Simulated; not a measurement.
# MgF2 (Sellaite, P4_2/mnm): zone-centre modes under pressure, part 3 of 3

Aim: how do the optical modes of MgF2 (Sellaite, P4_2/mnm) move with volume?

DFT LDA, scalar-relativistic, plane waves, PAW; PAW set soft_1.

So far, mean high-frequency dielectric constant: step 4 (modes at rest) 2.06.

## Step 6: Zone-centre modes of the member: 1.06 times the volume at rest

The zone-centre modes follow for 1.06 times the volume at rest, with the response to a field.

input.yaml reads:

```yaml
crystal:
  lattice:
    - [4.6556192126, 0.0, 0.0]
    - [0.0, 4.6556192126, 0.0]
    - [0.0, 0.0, 3.0605649684]
  atoms:
    - { symbol: F, position: [0.3041890244, 0.3041890244, 0.0] }
    - { symbol: F, position: [0.1958109756, 0.8041890244, 0.5] }
    - { symbol: F, position: [0.6958109756, 0.6958109756, 0.0] }
    - { symbol: F, position: [0.8041890244, 0.1958109756, 0.5] }
    - { symbol: Mg, position: [0.0, 0.0, 0.0] }
    - { symbol: Mg, position: [0.5, 0.5, 0.5] }
kpoints:
  mp_grid: { grid: [8, 8, 8] }
hamiltonian:
  xc: lda
  pseudopotentials: { kind: paw, paw: { folder: soft_1 }, xc_functional: pbe }
scf:
  occupations: { method: fixed }
output:
  eigenvalues: true
phonons:
  method: dfpt
  dielectric: true
  rigid_motions: translations
```

Started as:

```bash
$ dft run input.yaml --threads 4 --pin off --max-ram 16384MiB --backend cpu --events-out ev --progress --plain --runs-dir out
```

Numbers of over 12 decimals in the logs are rounded to 6 here.

What it wrote:

```text
[...]
Crystal: 6 atoms, lattice volume = 66.337 Å³
Basis set: ecut = 420 eV, 1275 PW (Γ), exchange–correlation on 64×64×48 points (8 copies of the dense FFT grid, shifted against one another)
Bands: 30, of which v1, the nominal top of the filled ones, is band 24 counted from 1 (23 counted from 0)
Symmetry: 16 space group operations
k-points: 260 of 512 (irreducible under 1 space group operation, time reversal used)
[...]
SCF iter   1: F=—  HF=-6990.967931 eV  |F-HF|=—  |Δ(HF+E_count)|=         —  Δρ=1.18e-1  dr2=6.26e0  ethr=3.10e-3  ⟨swp⟩=4.9  Hψ=31763  notcnv=0  defer=1001
[...]
SCF iter   9: F=-6988.603102 eV  HF=-6988.603102 eV  |F-HF|=5.91e-11  |Δ(HF+E_count)|=   3.68e-9  Δρ=3.77e-7  dr2=7.06e-11  ethr=1.00e-12  ⟨swp⟩=11.4  Hψ=53376  notcnv=0
SCF 1 converged in 9 iterations: F = -6988.603102 eV  dr2 = 7.06e-11
[...]
SCF converged after 9 iterations
Free energy (F): -6988.603102 eV
[...]
Internal energy: -6988.603102 eV  (E = F + TS)
E sigma→0 (E₀):  -6988.603102 eV
Fermi energy:    1.825632 eV
[...]
--- Band table (eV; the first three rows and the last of 260) ---
  k-point 0: bands = [... 20 lower, 1.0830, 1.5040, 1.5040, 1.8256, 8.5145, 13.5966, 13.5966, 15.0333, ... 2 higher]
  k-point 1: bands = [... 20 lower, 0.7831, 1.4520, 1.4520, 1.7511, 8.9818, 13.9446, 13.9446, 15.2372, ... 2 higher]
  k-point 2: bands = [... 20 lower, 0.2112, 1.3042, 1.3042, 1.5262, 10.1474, 14.8151, 14.8151, 15.3578, ... 2 higher]
  k-point 259: bands = [... 20 lower, 1.2231, 1.2231, 1.3313, 1.3313, 14.6220, 14.6220, 14.6430, 14.6430, ... 2 higher]
[...]
ASR residual: 1.255e-4 → 0.000e0 eV/Å²; symmetrization residual: 2.284e-6 eV/Å²
  ASR residual per site (eV/Å²): 5.70e-5 5.70e-5 5.70e-5 5.70e-5 1.25e-4 1.25e-4
[...]
ε∞ (high-frequency dielectric tensor):
        2.034765     0.000000     0.000000
        0.000000     2.034765     0.000000
        0.000000     0.000000     2.072104
  ε⁰ (static dielectric tensor: ions relaxed, cell fixed):
        5.872781    -0.000000    -0.000000
       -0.000000     5.872781     0.000000
       -0.000000     0.000000     5.025935
  ε⁰ − ε∞ (ionic part):
        3.838016    -0.000000    -0.000000
       -0.000000     3.838016     0.000000
       -0.000000     0.000000     2.953831
[...]
Born effective charges Z* (e; rows j = field, columns β = displacement):
    site 0:
        -0.98964   -0.21450    0.00000
        -0.21450   -0.98964    0.00000
         0.00000    0.00000   -1.03793
    site 1:
        -0.98964    0.21450    0.00000
         0.21450   -0.98964    0.00000
         0.00000    0.00000   -1.03793
    site 2:
        -0.98964   -0.21450    0.00000
        -0.21450   -0.98964    0.00000
         0.00000    0.00000   -1.03793
    site 3:
        -0.98964    0.21450    0.00000
         0.21450   -0.98964    0.00000
         0.00000    0.00000   -1.03793
    site 4:
         1.97928    0.04773    0.00000
         0.04773    1.97928    0.00000
         0.00000    0.00000    2.07585
    site 5:
         1.97928   -0.04773    0.00000
        -0.04773    1.97928    0.00000
         0.00000    0.00000    2.07585
  Z* charge neutrality: 6.340e-5 e pre-enforcement
[...]
optical modes at Γ without the LO–TO term, one row a degenerate level:
      ω (cm⁻¹)  modes    IR ((D/Å)²/amu)
        102.11      1             0.0000
        199.31      1             0.0000
        236.59      2             7.3290
        275.31      2             0.0000
        278.11      1             0.0000
        376.69      1             0.0000
        378.34      2             7.5941
        382.10      1            13.4136
        399.14      1             0.0000
        425.65      2             9.9217
        479.63      1             0.0000
  optical modes at Γ + LO–TO along q̂ = [1.0000, 0.0000, 0.0000]:
      ω (cm⁻¹)  modes    IR ((D/Å)²/amu)
        102.11      1             0.0000
        199.31      1             0.0000
[...]
optical modes at Γ + LO–TO along q̂ = [0.0000, 1.0000, 0.0000]:
      ω (cm⁻¹)  modes    IR ((D/Å)²/amu)
[...]
583.45      1            11.8312
  optical modes at Γ + LO–TO along q̂ = [0.0000, 0.0000, 1.0000]:
      ω (cm⁻¹)  modes    IR ((D/Å)²/amu)
        102.11      1             0.0000
        199.31      1             0.0000
        236.59      2             7.3290
        275.31      2             0.0000
        278.11      1             0.0000
        376.69      1             0.0000
        378.34      2             7.5941
        399.14      1             0.0000
        425.65      2             9.9217
        479.63      1             0.0000
        595.09      1            13.4136
```

Elapsed: 46 s, on 4 threads of Intel Xeon 6975P-C (Granite Rapids), shared host; peak memory 1.9 GiB.

This step gave:

| Property | Result |
| --- | --- |
| sum-rule residual before enforcement | 1.25e-4 eV/Å² |
| miss of the charge sum rule | 6.34e-5 e |
| highest optical mode at the zone centre (no LO-TO term) | 479.6 cm⁻¹ |
| lowest optical zone-centre mode | 102.1 cm⁻¹ |
| mean high-frequency dielectric constant | 2.047 |
| largest Born charge (third of the trace) | 2.011 e |
| mean static dielectric constant | 5.590 |
| top of the zone-centre spectrum with the field | 595.1 cm⁻¹ |

Without the LO-TO term. Patterns of degenerate modes are one choice out of their space. Modes at Γ, with each element's share of the kinetic energy:

| mode | frequency (cm⁻¹) | symmetry | F % | Mg % |
| --- | --- | --- | --- | --- |
| 1 | 0.0 | acoustic | 61 | 39 |
| 2 | 0.0 | acoustic | 61 | 39 |
| 3 | 0.0 | acoustic | 61 | 39 |
| 4 | 102.1 | B1g | 100 | 0 |
| 5 | 199.3 | B1u | 45 | 55 |
| 6 | 236.6 | Eu | 72 | 28 |
| 7 | 236.6 | Eu | 72 | 28 |
| 8 | 275.3 | Eg | 100 | 0 |
| 9 | 275.3 | Eg | 100 | 0 |
| 10 | 278.1 | A2g | 100 | 0 |
| 11 | 376.7 | A1g | 100 | 0 |
| 12 | 378.3 | Eu | 18 | 82 |
| 13 | 378.3 | Eu | 18 | 82 |
| 14 | 382.1 | A2u | 39 | 61 |
| 15 | 399.1 | B1u | 55 | 45 |
| 16 | 425.6 | Eu | 49 | 51 |
| 17 | 425.6 | Eu | 49 | 51 |
| 18 | 479.6 | B2g | 100 | 0 |

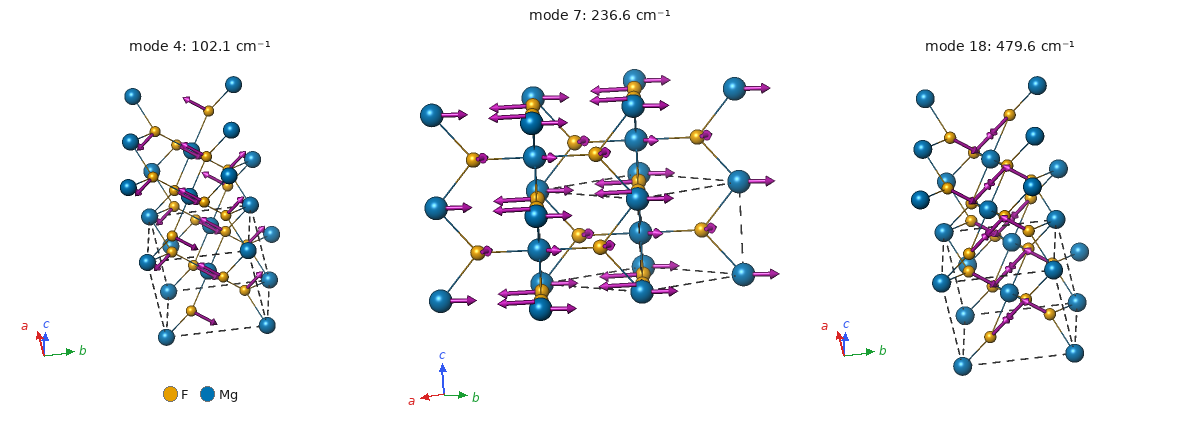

Displacement patterns of modes 4, 7 and 18 at Γ; arrows are exaggerated. 2×1×2 cells are drawn. Some periodic images of atoms are drawn too.

Transverse modes. Lines of the infrared spectrum (strongest = 100):

| position (cm⁻¹) | relative intensity |
| --- | --- |
| 102 | 0.0 |
| 199 | 0.0 |
| 237 | 55 |
| 275 | 0.0 |
| 278 | 0.0 |
| 377 | 0.0 |
| 378 | 57 |
| 382 | 100 |
| 399 | 0.0 |
| 426 | 74 |
| 480 | 0.0 |

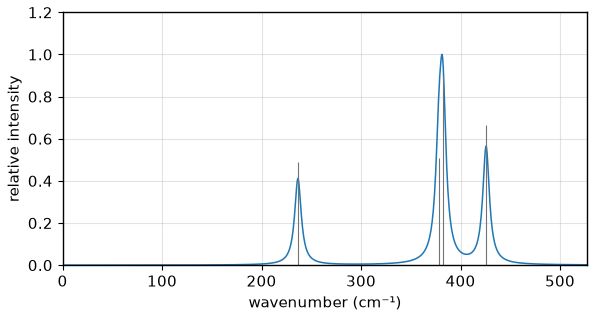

The infrared spectrum, broadened with Lorentzians of width 8 cm⁻¹; bars mark the lines.

Without the LO-TO term the lowest optical mode is real, 102 cm⁻¹, and the highest lies at 479.6 cm⁻¹.

## Step 7: A member of the series: 0.9 times the volume at rest

The cell is set to 0.9 times the volume at rest, and shape and atoms relax at that volume.

input.yaml, the sections that differ from step 6:

```yaml
crystal:
  lattice:
    - [4.3910435542, 0.0, 0.0]
    - [0.0, 4.3910435542, 0.0]
    - [0.0, 0.0, 2.9211755766]
  atoms:
    - { symbol: F, position: [0.3019314388, 0.3019314388, 0.0] }
    - { symbol: F, position: [0.1980685612, 0.8019314388, 0.5] }
    - { symbol: F, position: [0.6980685612, 0.6980685612, 0.0] }
    - { symbol: F, position: [0.8019314388, 0.1980685612, 0.5] }
    - { symbol: Mg, position: [0.0, 0.0, 0.0] }
    - { symbol: Mg, position: [0.5, 0.5, 0.5] }
output:
  forces: true
  stress: true
  eigenvalues: true
relax:
  adjacent_minimum: "off"
  f_tol: 0.001
  max_steps: 60
  cell: { stress_tol: 0.01, fix: [volume] }
# kpoints, hamiltonian, scf: as in step 6
# phonons: removed
```

What it wrote:

```text
[...]
Crystal: 6 atoms, lattice volume = 56.324 Å³
Basis set: ecut = 420 eV, 1089 PW (Γ)
Bands: 30, of which v1, the nominal top of the filled ones, is band 24 counted from 1 (23 counted from 0)
Symmetry: 16 space group operations
[...]
k-points: 75 of 512
[...]
cell:  # Å, volume = 56.3240 Å³
    - [4.389327, 0.0, 0.0]
    - [0.0, 4.389327, 0.0]
    - [0.0, 0.0, 2.923461]
  atoms:
    - { symbol: F, position: [0.301724, 0.301724, 0.0] }
    - { symbol: F, position: [0.198276, 0.801724, 0.5] }
    - { symbol: F, position: [0.698276, 0.698276, 0.0] }
    - { symbol: F, position: [0.801724, 0.198276, 0.5] }
    - { symbol: Mg, position: [0, 0, 0.0] }
    - { symbol: Mg, position: [0.5, 0.5, 0.5] }
[key lines of the parts left out:]
SCF converged after 6 iterations
Free energy (F): -6988.410303 eV
Fermi energy:    3.553437 eV
P = ⅓ Tr σ = 14.8350 GPa (148.350 kbar)
```

Run time: 3 s. Hardware: 4 threads; peak memory 0.46 GiB; 11 s of CPU time.

Little changed from the start: no atom moved by 0.005 Å and no cell edge by 0.1 %.

Numbers from this step:

* pressure: 14.84 GPa
* gap on the k-mesh: 7.856 eV
* volume per atom: 9.387 Å³

The largest force component left is 0.38 meV/Å, at a pressure of 14.84 GPa.

## Step 8: Modes of this member: 0.9 times the volume at rest

The zone-centre modes follow for 0.9 times the volume at rest, with the response to a field.

input.yaml, the sections that differ from step 7:

```yaml
crystal:
  lattice:
    - [4.3893271372, 0.0, 0.0]
    - [0.0, 4.3893271372, 0.0]
    - [0.0, 0.0, 2.9234606357]
  atoms:
    - { symbol: F, position: [0.3017238918, 0.3017238918, 0.0] }
    - { symbol: F, position: [0.1982761082, 0.8017238918, 0.5] }
    - { symbol: F, position: [0.6982761082, 0.6982761082, 0.0] }
    - { symbol: F, position: [0.8017238918, 0.1982761082, 0.5] }
    - { symbol: Mg, position: [0.0, 0.0, 0.0] }
    - { symbol: Mg, position: [0.5, 0.5, 0.5] }
output:
  eigenvalues: true
phonons:
  method: dfpt
  dielectric: true
  rigid_motions: translations
# kpoints, hamiltonian, scf: as in step 7
# relax: removed
```

What it wrote:

```text
[...]
Crystal: 6 atoms, lattice volume = 56.324 Å³
Basis set: ecut = 420 eV, 1089 PW (Γ), exchange–correlation on 60×60×40 points (8 copies of the dense FFT grid, shifted against one another)
Bands: 30, of which v1, the nominal top of the filled ones, is band 24 counted from 1 (23 counted from 0)
Symmetry: 16 space group operations
k-points: 260 of 512 (irreducible under 1 space group operation, time reversal used)
[...]
ω (cm⁻¹)  modes    IR ((D/Å)²/amu)
[...]
optical modes at Γ + LO–TO along q̂ = [0.0000, 1.0000, 0.0000]:
      ω (cm⁻¹)  modes    IR ((D/Å)²/amu)
[...]
optical modes at Γ + LO–TO along q̂ = [0.0000, 0.0000, 1.0000]:
      ω (cm⁻¹)  modes    IR ((D/Å)²/amu)
[...]
541.83      1             0.0000
        605.23      2            16.1957
        612.34      1             0.0000
        696.10      1            12.7417
[key lines of the parts left out:]
SCF converged after 9 iterations
Free energy (F): -6988.410308 eV
Fermi energy:    3.553435 eV
```

It took 41 s on 4 threads; peak memory 1.7 GiB.

Numbers from this step:

```yaml
sum_rule_residual_before_enforcement: 9.54e-5 eV/Å²
miss_of_the_charge_sum_rule: 6.07e-5 e
highest_optical_mode_at_the_zone_centre_no_lo_to_term: 612.3 cm⁻¹
lowest_optical_zone_centre_mode: -79.75 cm⁻¹
mean_high_frequency_dielectric_constant: 2.078
largest_born_charge_third_of_the_trace: 1.961 e
top_of_the_zone_centre_spectrum_with_the_field: 734.3 cm⁻¹
```

Without the LO-TO term. Patterns of degenerate modes are one choice out of their space. Modes at Γ, with each element's share of the kinetic energy (negative means imaginary):

| mode | frequency (cm⁻¹) | symmetry | F % | Mg % |
| --- | --- | --- | --- | --- |
| 1 | -79.8 | B1g | 100 | 0 |
| 2 | 0.0 | acoustic | 61 | 39 |
| 3 | 0.0 | acoustic | 61 | 39 |
| 4 | 0.0 | acoustic | 61 | 39 |
| 5 | 199.6 | B1u | 49 | 51 |
| 6 | 229.7 | Eu | 74 | 26 |
| 7 | 229.7 | Eu | 74 | 26 |
| 8 | 305.1 | A2g | 100 | 0 |
| 9 | 360.1 | Eg | 100 | 0 |
| 10 | 360.1 | Eg | 100 | 0 |
| 11 | 478.5 | Eu | 5 | 95 |
| 12 | 478.5 | Eu | 5 | 95 |
| 13 | 505.1 | A2u | 39 | 61 |
| 14 | 517.4 | A1g | 100 | 0 |
| 15 | 541.8 | B1u | 51 | 49 |
| 16 | 605.2 | Eu | 60 | 40 |
| 17 | 605.2 | Eu | 60 | 40 |
| 18 | 612.3 | B2g | 100 | 0 |

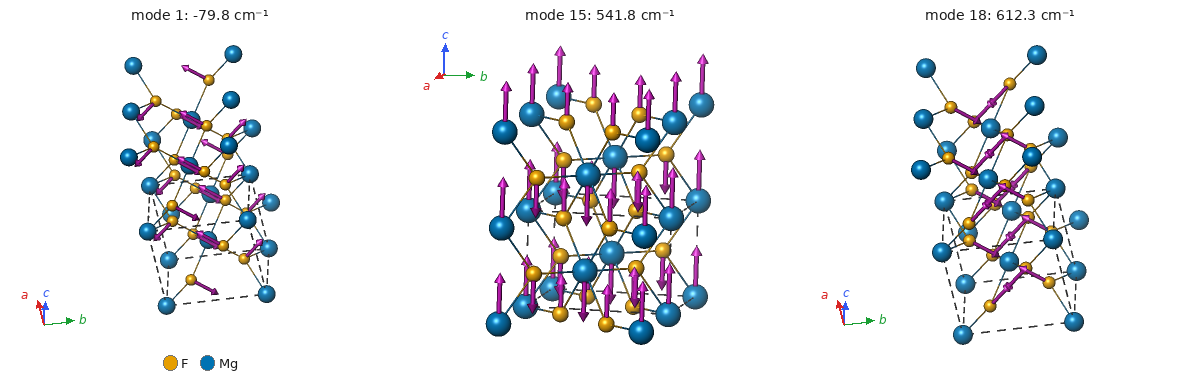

Displacement patterns of modes 1, 15 and 18 at Γ; arrows are exaggerated. 2×1×2 cells are drawn. Some periodic images of atoms are drawn too.

Transverse modes; imaginary modes are left out. Lines of the infrared spectrum (strongest = 100):

| position (cm⁻¹) | label | relative intensity |
| --- | --- | --- |
| 200 | B1u | 0.0 |
| 230 | Eu | 43 |
| 305 | A2g | 0.0 |
| 360 | Eg | 0.0 |
| 478 | Eu | 1.8 |
| 505 | A2u | 79 |
| 517 | A1g | 0.0 |
| 542 | B1u | 0.0 |
| 605 | Eu | 100 |
| 612 | B2g | 0.0 |

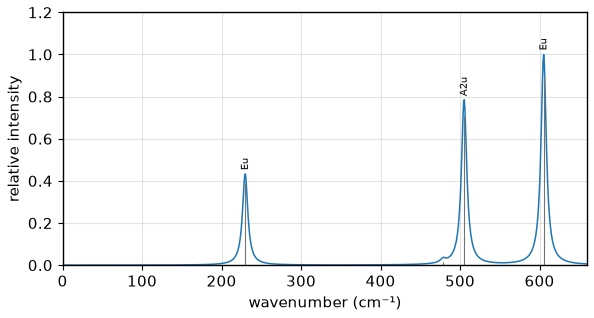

The infrared spectrum, broadened with Lorentzians of width 8 cm⁻¹; bars mark the lines.

Without the LO-TO term the lowest optical mode is imaginary, 79.8i cm⁻¹, so the energy falls along it, and the highest lies at 612.3 cm⁻¹.

## Step 9: All members side by side

The members are set side by side, also those not shown above.

Each row is one cell with its response, relaxed at fixed volume as far as symmetry leaves anything free; energies are extrapolated to zero smearing, and E0 is that at rest; the axis is the Cartesian z axis of the cell; imaginary frequencies occur in the series; shape and atoms are relaxed in each cell where symmetry leaves them free. State of the crystal along the series:

| volume ratio | V (Å³/atom) | pressure (GPa) | E - E0 (meV/atom) | first cell vector (Å) | third cell vector (Å) | gap on mesh (eV) | ε∞ along the axis | ε∞ across the axis, mean | ε0 along the axis | ε0 across the axis, mean | largest Born charge in size, a third of the trace (e) | top mode with the field, highest of q along x, y and z (cm⁻¹) |
| --- | --- | --- | --- | --- | --- | --- | --- | --- | --- | --- | --- | --- |
| 0.9 | 9.387 | 14.84 | 43.88 | 4.389 | 2.924 | 7.856 | 2.103 | 2.065 | - | - | 1.961 | 734.3 |
| 0.92 | 9.596 | 11.18 | 26.99 | 4.423 | 2.943 | 7.688 | 2.099 | 2.061 | - | - | 1.968 | 711.7 |
| 0.94 | 9.805 | 7.908 | 14.58 | 4.457 | 2.961 | 7.527 | 2.095 | 2.057 | - | - | 1.975 | 690.3 |
| 0.96 | 10.01 | 4.975 | 6.242 | 4.491 | 2.979 | 7.372 | 2.091 | 2.053 | 4.345 | 5.462 | 1.981 | 669.9 |
| 0.98 | 10.22 | 2.348 | 1.487 | 4.524 | 2.997 | 7.224 | 2.087 | 2.049 | 4.473 | 5.5 | 1.988 | 650.7 |
| 0.99 | 10.33 | 1.139 | 0.3523 | 4.54 | 3.005 | 7.152 | 2.085 | 2.047 | 4.539 | 5.527 | 1.991 | 641.4 |
| 1 | 10.43 | -0.007391 | 0 | 4.557 | 3.014 | 7.082 | 2.083 | 2.045 | 4.606 | 5.558 | 1.994 | 632.4 |
| 1.02 | 10.64 | -2.116 | 1.388 | 4.59 | 3.03 | 6.945 | 2.079 | 2.042 | 4.743 | 5.637 | 2 | 615.9 |
| 1.04 | 10.85 | -4.003 | 5.401 | 4.623 | 3.046 | 6.814 | 2.076 | 2.038 | 4.884 | 5.74 | 2.006 | 605.1 |
| 1.06 | 11.06 | -5.688 | 11.74 | 4.656 | 3.061 | 6.689 | 2.072 | 2.035 | 5.026 | 5.873 | 2.011 | 595.1 |

Without the LO-TO term; each mode is tracked from rest by its pattern, and modes that stay within 0.3 cm⁻¹ of each other stand once; the 10 lowest of 11 levels; imaginary frequencies occur in the series; shape and atoms are relaxed in each cell where symmetry leaves them free. Optical modes along the series:

| V (Å³/atom) | mode 4 B1g (cm⁻¹) | mode 5 B1u (cm⁻¹) | mode 6 Eu (cm⁻¹) | mode 8 A2g (cm⁻¹) | mode 9 Eg (cm⁻¹) | mode 11 A2u (cm⁻¹) | mode 12 to A1g (cm⁻¹) | mode 13 to Eu (cm⁻¹) | mode 15 B1u (cm⁻¹) | mode 16 Eu (cm⁻¹) |
| --- | --- | --- | --- | --- | --- | --- | --- | --- | --- | --- |
| 9.387 | -79.75 | 199.6 | 229.7 | 305.1 | 360.1 | 505.1 | 517.4 | 478.5 | 541.8 | 605.2 |
| 9.596 | -58.93 | 200.2 | 231.2 | 301.2 | 347.6 | 486.7 | 497.1 | 467.4 | 520.8 | 577.5 |
| 9.805 | -29.3 | 200.6 | 232.6 | 297.5 | 335.7 | 469.2 | 477.7 | 456.6 | 500.7 | 550.7 |
| 10.01 | 38.78 | 200.9 | 233.7 | 293.9 | 324.4 | 452.6 | 459.1 | 446.1 | 481.6 | 524.8 |
| 10.22 | 60.43 | 200.9 | 234.6 | 290.6 | 313.5 | 436.8 | 441.2 | 435.6 | 463.3 | 500.2 |
| 10.33 | 68.17 | 200.8 | 235 | 288.9 | 308.3 | 429.2 | 432.5 | 430.2 | 454.5 | 488.4 |
| 10.43 | 74.82 | 200.7 | 235.3 | 287.3 | 303.2 | 421.9 | 424 | 424.6 | 445.9 | 477 |
| 10.64 | 85.88 | 200.4 | 235.9 | 284.1 | 293.4 | 407.8 | 407.6 | 412.2 | 429.5 | 456.1 |
| 10.85 | 94.77 | 200 | 236.3 | 281.1 | 284.1 | 394.5 | 391.8 | 397 | 413.9 | 438.8 |
| 11.06 | 102.1 | 199.3 | 236.6 | 278.1 | 275.3 | 382.1 | 376.7 | 378.3 | 399.1 | 425.6 |

From cubic fits (parabolas where under five rows exist) of ln ω and P against ln V through the rows within about 4 % of rest: γ = −d ln ω / d ln V and dω/dP = γ ω / B. Slopes at rest:

| mode | fitted frequency at rest (cm⁻¹) | Grüneisen parameter γ | dω/dP (cm⁻¹/GPa) |
| --- | --- | --- | --- |
| mode 5 B1u | 200.7 | 0.05 | 0.1 |
| mode 6 Eu | 235.3 | -0.14 | -0.29 |
| mode 8 A2g | 287.3 | 0.56 | 1.43 |
| mode 9 Eg | 303.2 | 1.66 | 4.51 |
| mode 11 A2u | 421.9 | 1.72 | 6.52 |
| mode 12 to A1g | 424 | 1.98 | 7.54 |
| mode 13 to Eu | 424.7 | 1.36 | 5.16 |
| mode 15 B1u | 446 | 1.9 | 7.59 |
| mode 16 Eu | 477 | 2.33 | 9.96 |
| mode 18 B2g | 523.8 | 1.5 | 7.07 |

## Step 10: Outcome

```
members                                                          : 10
highest optical mode at the zone centre (no LO-TO term), at rest : 523.8 cm⁻¹
bulk modulus at rest                                             : 112 GPa
mode 13 to Eu, γ                                                 : 1.36
mode 15 B1u, γ                                                   : 1.90
mode 16 Eu, γ                                                    : 2.33
mode 18 B2g, γ                                                   : 1.50
```

What this shows: The series spans -5.7 to 14.8 GPa, and the slope at rest gives a bulk modulus of 112 GPa. Among the modes in the table of slopes γ runs from -0.14 (mode 6 Eu) to 2.33 (mode 16 Eu). A negative γ means that the mode softens under pressure. ε∞ along z is 2.08 at rest, with d ln ε∞ / d ln V = -0.09. A mode is imaginary at volume ratio 0.9, 0.92 and 0.94, where this structure is not a minimum. One k mesh and one cutoff serve the ground states and modes of all volumes; the field response picks its own mesh. These are harmonic frequencies at zero temperature: anharmonic shifts, linewidths and thermal expansion are left out. The PAW files were made for PBE; the program adapts parts of them to the functional of the run, but their partial waves stay those of PBE, an approximation that was not tested in this session. Only the zone centre was solved, so an instability at another wavevector cannot show here.

[Logs are printed without paths, hosts, clocks, repeated set-up lines and the standing remarks that a program may print on its own settings, such as how far it seeks lower states.]

[Hosts, paths, dates, database ids (printed as entryN), source tags and the programs' standing remarks are cut or masked in the printed files.]
